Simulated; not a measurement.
# Bilayer TaSeS: surface electronic structure, part 5 of 5

Wanted: the bands by layer, the work function or ionisation potential, and valence spectra of bilayer TaSeS. Spin–orbit coupling is left out of the bands unless a step names it.

DFT, LDA, plane-wave PAW, default files, scalar-relativistic.

So far, work function, upper face (eV): step 3 (relaxing the atoms) 5.32; step 4 (bands by layer) 5.32.

## 6. A slab without images along the normal

System of this step: TaSeS. The cell holds 6 atoms: 2 S, 2 Ta and 2 Se. Cell: a = 3.433 Å, b = 3.433 Å, c = 24.610 Å, α = 90.0°, β = 90.0°, γ = 120.0°. It derives from TaSeS. How the cell was made: sheets cut from a layered crystal; 2 sheets. Regions: L1, 1 atom (1 S); L2, 1 atom (1 Ta); L3, 1 atom (1 Se); rest, 3 atoms (1 S, 1 Ta and 1 Se). Vacuum lies along c.

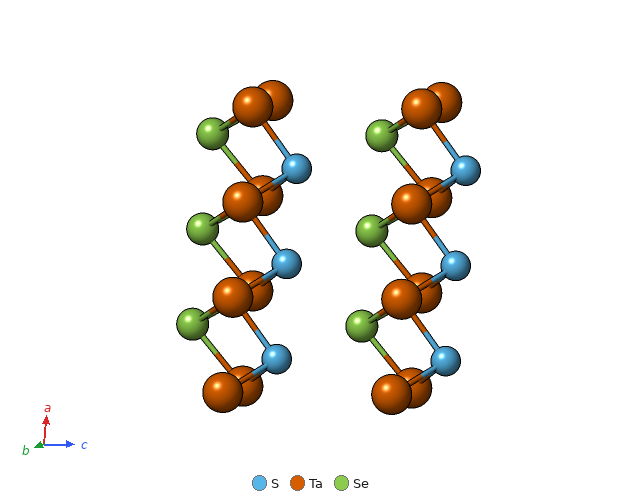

The cell of this step (sulfur blue, tantalum orange, selenium green). 3×1×1 cells are drawn. Some periodic images of atoms are drawn too.

Cutting the Coulomb interaction along the normal removes the images by another route.

Input file input.yaml:

```yaml
crystal:
  lattice:
    - [3.4333277682, 0.0, 0.0]
    - [-1.7166638841, 2.9733490668, 0.0]
    - [0.0, 0.0, 24.6100817206]
  atoms:
    - { symbol: S, position: [0.3333333333, 0.6666666667, 0.6754766388] }
    - { symbol: Ta, position: [0.0, 0.0, 0.6168000412] }
    - { symbol: Se, position: [0.6666666667, 0.3333333333, 0.5502073158] }
    - { symbol: S, position: [0.3333333333, 0.6666666667, 0.4499330614] }
    - { symbol: Ta, position: [0.0, 0.0, 0.3913539071] }
    - { symbol: Se, position: [0.6666666667, 0.3333333333, 0.3244964117] }
  periodic: [true, true, false]
kpoints:
  mp_grid: { grid: [12, 12, 1] }
scf:
  occupations: { method: fermi_dirac, width: 0.05 }
  n_extra_bands: 8
hamiltonian:
  xc: lda
  pseudopotentials: { kind: paw }
output:
  forces: true
  write_potential: true
  volumetric_format: []
  dos:
    projected: true
    de: 0.05
    e_range: [-30, 12]
    method: { smearing: { sigma: 0.15, scheme: gaussian } }
```

On the command line:

```
> dft run input.yaml --threads 4 --pin off --max-ram 12288MiB --backend cpu --events-out ev --progress --plain --runs-dir out
```

Numbers of over 12 decimals in the logs are rounded to 6 here.

Log:

```text
Warning: crystal.periodic: the lattice vector that does not repeat stood 0.000° off the slab's normal, 24.610 Å along it as the deck builds it. The run solves the slab on a vector along the normal, 41.075 Å long, with every atom where it was (on the deck's vector they left 15.97 Å outside them, and the widest stretch free of ions among them is 2.47 Å). A fractional position that the run reports is one of the run's ce [...]
crystal.periodic: the lattice vector that does not repeat stood 0.000° off the slab's normal, 24.610 Å along it as the deck builds it. The run solves the slab on a vector along the normal, 41.075 Å long, with every atom where it was (on the deck's vector they left 15.97 Å outside them, and the widest stretch free of ions among them is 2.47 Å). A fractional position that the run reports is one of the run's cell, which [...]
[...]
Crystal: 6 atoms, lattice volume = 419.316 Å³
Basis set: ecut = 420 eV, 8165 PW (Γ)
Bands: 43, of which v1, the nominal top of the filled ones, is band 35 counted from 1 (34 counted from 0)
Symmetry: 6 space group operations
[...]
k-points: 19 of 144 (time reversal used)
[...]
SCF iter   1: F=—  HF=-31876.331109 eV  |F-HF|=—  |Δ(HF+E_count)|=         —  Δρ=4.44e-3  dr2=1.52e0  ethr=1.77e-3  ⟨swp⟩=13.4  Hψ=4943  notcnv=0  defer=12
[...]
SCF iter   8: F=-31876.296568 eV  HF=-31876.296568 eV  |F-HF|=5.06e-9  |Δ(HF+E_count)|=   4.89e-8  Δρ=1.17e-6  dr2=1.19e-8  ethr=1.43e-10  ⟨swp⟩=25.7  Hψ=8834  notcnv=0
SCF 1 converged in 8 iterations: F = -31876.296568 eV  dr2 = 1.19e-8
[...]
SCF converged after 8 iterations
Free energy (F): -31876.296568 eV
[...]
Internal energy: -31876.266646 eV  (E = F + TS)
E sigma→0 (E₀):  -31876.281607 eV
Entropy (-TS):   -0.029922 eV (-4.987 meV/atom)
Fermi energy:    -5.148067 eV
[...]
--- Forces (eV/Å), atoms counted from 1 ---
  atom   1  S      0.00000000    -0.00000000     0.11148434
  atom   2  Ta     0.00000000    -0.00000000     0.10239479
  atom   3  Se     0.00000000     0.00000000     0.04389720
  atom   4  S      0.00000000     0.00000000    -0.04177252
  atom   5  Ta    -0.00000000    -0.00000000    -0.08694520
  atom   6  Se     0.00000000     0.00000000    -0.12928236
  max |Σ_I F_I| component: 2.24e-4 eV/Å
--- Band table (eV; the first three rows and the last of 19) ---
  k-point 0: bands = [... 31 lower, -5.7020, -5.4763, -5.4763, -5.1314, -5.1314, -5.0942, -5.0942, -4.7906, ... 4 higher]
  k-point 1: bands = [... 31 lower, -6.3849, -6.1953, -5.9803, -5.0301, -4.9919, -4.6236, -4.5616, -4.4440, ... 4 higher]
  k-point 2: bands = [... 31 lower, -6.7418, -6.5169, -6.5134, -5.2880, -5.1894, -4.0703, -4.0446, -3.9594, ... 4 higher]
  k-point 18: bands = [... 31 lower, -8.4538, -8.4185, -8.2158, -4.0202, -3.9821, -3.8430, -3.8084, -3.4118, ... 4 higher]
  the weakly bound empty levels are not read free of the cell's end (no_gap_told)
```

Elapsed: 8.1 s, on 4 threads of Intel Xeon Platinum 8375C at 2.90GHz (Ice Lake), shared host; peak memory 0.92 GiB; 31 s of CPU time.

This step gave:

* free energy: -31876.2966 eV
* energy at zero smearing: -31876.2816 eV
* smearing term TS: 0.02992 eV
* Fermi energy: -5.148 eV
* symmetry operations: 6

The DOS has structure finer than the step of the table below, so its rows give means over 1 eV, whole bins alone (the curve runs from -16.9 to 3.38 eV). Peaks (eV: height): total -13.0: 8.62, -5.3: 6.05, -3.7: 11.2, 2.4: 6.08; Ta 5d -3.7: 3.71, 0.1: 2.72, 2.1: 4.48, 2.4: 4.87; S 3p -6.0: 1.54, -5.3: 2.27, -3.7: 4.19, -2.2: 1.74; Se 4p -5.4: 1.92, -3.7: 2.78, -2.9: 2.00, -2.2: 2.85; S 3s -13.0: 3.92.

* holds the states left over by the projection beside any projected weight of its own. Table of DOS by E, zero at the Fermi level; means over each step; 7 of 8 lines; values in states/eV/cell:

| E (eV) | total | Ta 5d | S 3p | Se 4p | S 3s | Se 4s | Ta 6s |
| --- | --- | --- | --- | --- | --- | --- | --- |
| -16 | 0 | 0 | 0 | 0 | 0 | 0 | 3.2e-6 |
| -15 | 0.419 | 0.00242 | 0.00474 | 0.00594 | 0.105 | 0.166 | 0.133 |
| -14 | 2.06 | 0.130 | 0.0279 | 0.0436 | 0.597 | 0.939 | 0.302 |
| -13 | 5.51 | 0.626 | 0.0508 | 0.0534 | 2.41 | 2.16 | 0.151 |
| -12 | 0.0184 | 8.3e-4 | 2.1e-4 | 1.2e-4 | 0.0108 | 0.00614 | 1.2e-4 |
| -11 | 0 | 0 | 0 | 0 | 0 | 0 | 0 |
| -10 | 0 | 0 | 0 | 0 | 0 | 0 | 0 |
| -9 | 0 | 0 | 0 | 0 | 0 | 0 | 0 |
| -8 | 0 | 0 | 0 | 0 | 0 | 0 | 0 |
| -7 | 0.611 | 0.145 | 0.201 | 0.173 | 0.00878 | 0.00680 | 0.0711 |
| -6 | 3.01 | 0.657 | 1.10 | 0.875 | 0.0469 | 0.0463 | 0.245 |
| -5 | 4.47 | 1.01 | 1.65 | 1.39 | 0.0811 | 0.0770 | 0.172 |
| -4 | 7.11 | 2.26 | 2.74 | 1.73 | 0.0930 | 0.0857 | 0.0762 |
| -3 | 4.03 | 0.800 | 1.24 | 1.73 | 0.0755 | 0.0638 | 0.0345 |
| -2 | 3.92 | 0.690 | 1.15 | 1.90 | 0.0335 | 0.0420 | 0.0208 |
| -1 | 1.51 | 0.636 | 0.360 | 0.441 | 0.0126 | 0.0131 | 0.0146 |
| 0 | 2.85 | 1.93 | 0.402 | 0.373 | 0.0193 | 0.0179 | 0.0273 |
| 1 | 3.04 | 1.93 | 0.416 | 0.555 | 0.00823 | 0.00985 | 0.0280 |
| 2 | 4.77 | 3.64 | 0.345 | 0.507 | 0.0126 | 0.0115 | 0.136 |

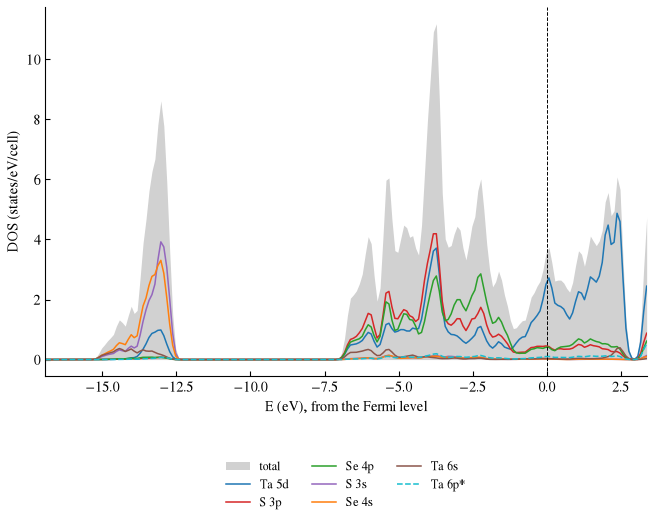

DOS, plotted against E.

From the Fermi level. The planar mean, electrostatic potential by z:

| z (Å) | planar mean, electrostatic potential (eV) |
| --- | --- |
| 0.0 | 4.97 |
| 2.5 | 4.97 |
| 5.0 | 4.97 |
| 7.5 | -2.88 |
| 10.0 | -12.4 |
| 12.5 | 2.28 |
| 15.0 | -14.6 |
| 17.5 | 2.44 |
| 20.0 | 5.32 |
| 22.5 | 5.32 |
| 25.0 | 5.32 |
| 27.5 | 5.32 |
| 30.0 | 5.32 |
| 32.5 | 5.26 |
| 35.0 | 4.97 |
| 37.5 | 4.97 |
| 40.0 | 4.97 |

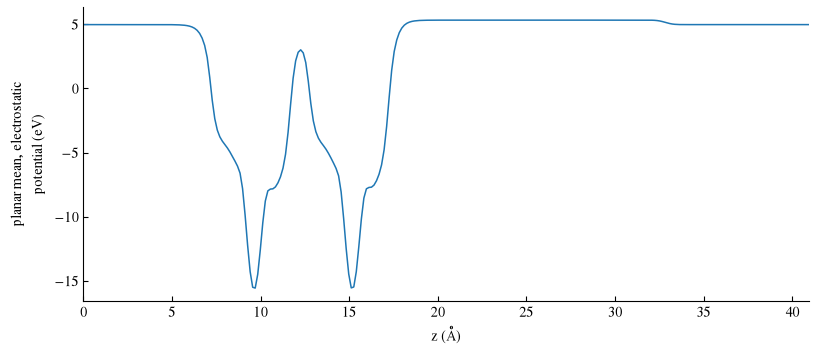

Planar mean, electrostatic potential against z.

Side by side:

| quantity | this run | base run | difference |
| --- | --- | --- | --- |
| work function, upper face (eV) | 5.3224 | 5.3222 | 2.0e-4 |
| work function, lower face (eV) | 4.9737 | 4.9739 | -2.0e-4 |
| DOS at the Fermi level (states/eV/cell) | 3.6198 | 3.6199 | -1.0e-4 |

The work function move by 0.00 eV at most against the base run, and the converged energy is the same to the last digits.

## 7. Other settings: scf.lower_state_search = "standard"

This step: DFT, LDA, plane-wave PAW, default files, scalar-relativistic; changed: scf.lower_state_search = "standard".

Some settings are changed to see whether the read-outs move.

input.yaml: that of step 6 with these lines changed.

```diff
@@ -12,3 +12,2 @@
     - { symbol: Se, position: [0.6666666667, 0.3333333333, 0.3244964117] }
-  periodic: [true, true, false]
 kpoints:
@@ -18,2 +17,3 @@
   n_extra_bands: 8
+  lower_state_search: standard
 hamiltonian:
@@ -30 +30,4 @@
     method: { smearing: { sigma: 0.15, scheme: gaussian } }
+efield:
+  axis: 3
+  dipole_correction: true
```

Log:

```text
[...]
Crystal: 6 atoms, lattice volume = 251.232 Å³
Basis set: ecut = 420 eV, 4871 PW (Γ)
Bands: 43, of which v1, the nominal top of the filled ones, is band 35 counted from 1 (34 counted from 0)
Symmetry: 6 space group operations
[...]
k-points: 19 of 144 (time reversal used)
[...]
SCF iter   1: F=—  HF=-31876.331951 eV  |F-HF|=—  |Δ(HF+E_count)|=         —  Δρ=5.73e-3  dr2=1.07e0  ethr=1.77e-3  p=-0.041 e·Å  D=-2.94e-2 V/Å  ΔV_dip=0.72 eV  dr2_dipole=4.43e-1  V_vac-E_F(+/−)=5.87/5.15 eV  ⟨swp⟩=8.2  Hψ=3523  notcnv=0  defer=4
[...]
SCF iter   7: F=-31876.296558 eV  HF=-31876.296558 eV  |F-HF|=8.48e-9  |Δ(HF+E_count)|=   1.95e-9  Δρ=3.68e-6  dr2=3.22e-8  ethr=1.43e-10  p=-0.020 e·Å  D=-1.42e-2 V/Å  ΔV_dip=0.35 eV  dr2_dipole=3.51e-10  V_vac-E_F(+/−)=5.32/4.97 eV  ⟨swp⟩=17.9  Hψ=7936  notcnv=0
SCF 1 converged in 7 iterations: F = -31876.296558 eV  dr2 = 3.22e-8
[...]
SCF converged after 7 iterations
Free energy (F): -31876.296558 eV
[...]
Internal energy: -31876.266636 eV  (E = F + TS)
E sigma→0 (E₀):  -31876.281597 eV
Entropy (-TS):   -0.029922 eV (-4.987 meV/atom)
Fermi energy:    2.753989 eV
Dipole field:    D = -0.014129 V/Å  (p = -0.019617 e·Å, saw-weighted, corrected)
Work function:   Φ+ = 5.3221 eV   Φ− = 4.9744 eV
[...]
--- Forces (eV/Å), atoms counted from 1 ---
  atom   1  S     -0.00000000    -0.00000000     0.11140795
  atom   2  Ta     0.00000000    -0.00000000     0.10238573
  atom   3  Se     0.00000000     0.00000000     0.04412570
  atom   4  S      0.00000000     0.00000000    -0.04172530
  atom   5  Ta     0.00000000    -0.00000000    -0.08686442
  atom   6  Se     0.00000000     0.00000000    -0.12930564
  max |Σ_I F_I| component: 2.40e-5 eV/Å
--- Band table (eV; the first three rows and the last of 19) ---
  k-point 0: bands = [... 31 lower, 2.2001, 2.4258, 2.4258, 2.7707, 2.7707, 2.8078, 2.8078, 3.1114, ... 4 higher]
  k-point 1: bands = [... 31 lower, 1.5171, 1.7068, 1.9218, 2.8720, 2.9101, 3.2784, 3.3405, 3.4581, ... 4 higher]
  k-point 2: bands = [... 31 lower, 1.1602, 1.3852, 1.3886, 2.6141, 2.7126, 3.8318, 3.8574, 3.9427, ... 4 higher]
  k-point 18: bands = [... 31 lower, -0.5517, -0.5164, -0.3137, 3.8819, 3.9200, 4.0591, 4.0936, 4.4903, ... 4 higher]
```

Run time: 4.6 s. Hardware: 4 threads; peak memory 0.71 GiB; 17 s of CPU time.

This step gave:

- Fermi energy: 2.754 eV

Maxima picked by a test of local sharpness, so broad peaks and shoulders can be missing; peaks within 0.45 eV of a curve's cut are left out. Valence peaks, by row:

| photon energy (eV) | binding energy (eV) | height (% of the maximum within 13 eV) | main shell | its share (%) |
| --- | --- | --- | --- | --- |
| 21.2 | 6 | 32.28 | Se 4p | 36.75 |
| 21.2 | 5.35 | 45.8 | Se 4p | 34.75 |
| 21.2 | 4.8 | 40.31 | Ta 5d | 36.51 |
| 21.2 | 3.75 | 100 | Ta 5d | 48.13 |
| 21.2 | 3.05 | 39.31 | Se 4p | 45 |
| 21.2 | 2.25 | 50.16 | Se 4p | 49.41 |
| 21.2 | 1.65 | 26.67 | Se 4p | 48.48 |
| 21.2 | 0.15 | 30.07 | Ta 5d | 78.77 |
| 40.8 | 13 | 54.32 | S 3s | 53.31 |
| 40.8 | 6 | 25.56 | Ta 5d | 77.6 |
| 40.8 | 5.35 | 35.18 | Ta 5d | 76.22 |
| 40.8 | 4.9 | 33.44 | Ta 5d | 79.04 |
| 40.8 | 3.75 | 100 | Ta 5d | 85.28 |
| 40.8 | 2.25 | 33.31 | Ta 5d | 72.11 |
| 40.8 | 1.6 | 17.82 | Ta 5d | 73.27 |
| 40.8 | 0.15 | 42.37 | Ta 5d | 95.63 |
| 1487 | 13.05 | 104.7 | S 3s | 48.05 |
| 1487 | 6 | 26.26 | Ta 5d | 42.67 |
| 1487 | 5.35 | 37.91 | Ta 5d | 39.82 |
| 1487 | 4.8 | 31.67 | Ta 5d | 43.78 |
| 1487 | 3.75 | 78.75 | Ta 5d | 57.05 |
| 1487 | 2.25 | 40.04 | Se 4p | 50.33 |
| 1487 | 1.65 | 20.77 | Se 4p | 50.2 |
| 1487 | 0.15 | 27.2 | Ta 5d | 82.66 |
| 9252 | 13.05 | 106.4 | Se 4s | 61.16 |
| 9252 | 6 | 13.33 | Ta 5d | 41.81 |
| 9252 | 5.35 | 19.24 | Ta 5d | 38.99 |
| 9252 | 4.5 | 14.62 | Ta 5d | 49.81 |
| 9252 | 3.75 | 34.76 | Ta 5d | 63.41 |
| 9252 | 2.25 | 17.46 | Se 4p | 44.03 |
| 9252 | 1.65 | 8.667 | Se 4p | 45.66 |
| 9252 | 0.15 | 13.41 | Ta 5d | 83.08 |

Spectra as before, but with a recipe of its own (widths, and in some runs the light), which changes peak heights and what is resolved: Gaussian 0.1 eV, Lorentzian 0.1 eV plus 0 times the binding energy, linear light, analyser at 0°, emission 0° from the normal, Fermi edge at 20 K; some photon energies differ too.

The work function move by 0.00 eV at most against the base run, and the converged energy is the same to the last digits.

## 8. Summary of results

| Item | Value |
| --- | --- |
| work function | 5.32 eV (other face 4.97 eV) |
| S core shifts among the listed atoms, from the last listed one | -0.15 to +0.00 eV |
| Ta core shifts among the listed atoms, from the last listed one | +0.00 to +0.04 eV |
| Se core shifts among the listed atoms, from the last listed one | +0.00 to +0.07 eV |

The Fermi level of bilayer TaSeS lies 5.32 eV (other face 4.97 eV) below the vacuum. Core shifts: S -0.15 to +0.00 eV; Ta +0.00 to +0.04 eV; Se +0.00 to +0.07 eV. Among the sites run, the most bound S 2p level is that of S13 (other layers), bonded to 3 Ta; the least bound, 0.15 eV shallower, that of S1 (layer 1), bonded to 3 Ta. At 21.2 eV the valence spectrum has its highest listed peaks within 10.8 eV at 0.2 eV (Ta 5d), 2.2 eV (mixed, Ta 5d leading), 3.8 eV (Ta 5d) and 4.8 eV (Ta 5d). At 1486.7 eV the valence spectrum has its highest listed peaks within 13 eV at 0.2 eV (Ta 5d), 2.3 eV (mixed, Se 4p leading), 3.8 eV (Ta 5d) and 5.2 eV (mixed, Ta 5d leading). The shell named is the one with most of the intensity, cross sections included, not always the one with most states there. In the main run, from 1486.7 eV towards hard X-rays the Se 4s share grows by 17 points, as its cross section falls more slowly with photon energy than those of the shells it gains on. With Coulomb interaction cut along the normal, the work function stays within 0.02 eV. The run has no spin polarisation and ends without a clear gap; magnetic or distorted states weren't searched for. The structure comes from a computed Materials Project entry, not from a measurement. The in-plane lattice is the parent's, not this functional's own. Small or evenly spaced maxima in the DOS and spectra can be ripples of the k-mesh. Spin–orbit coupling is left out, which matters for the heavy atoms here.

[Logs are printed without paths, hosts, clocks, repeated set-up lines and the standing remarks that a program may print on its own settings, such as how far it seeks lower states.]

[Hosts, paths, dates, database ids (printed as entryN), source tags and the programs' standing remarks are cut or masked in the printed files.]

[Maps of the electrostatic potential energy from the program leave out the sawtooth potential of an applied field or a dipole correction, so their vacuum need not be flat; work functions include it.]
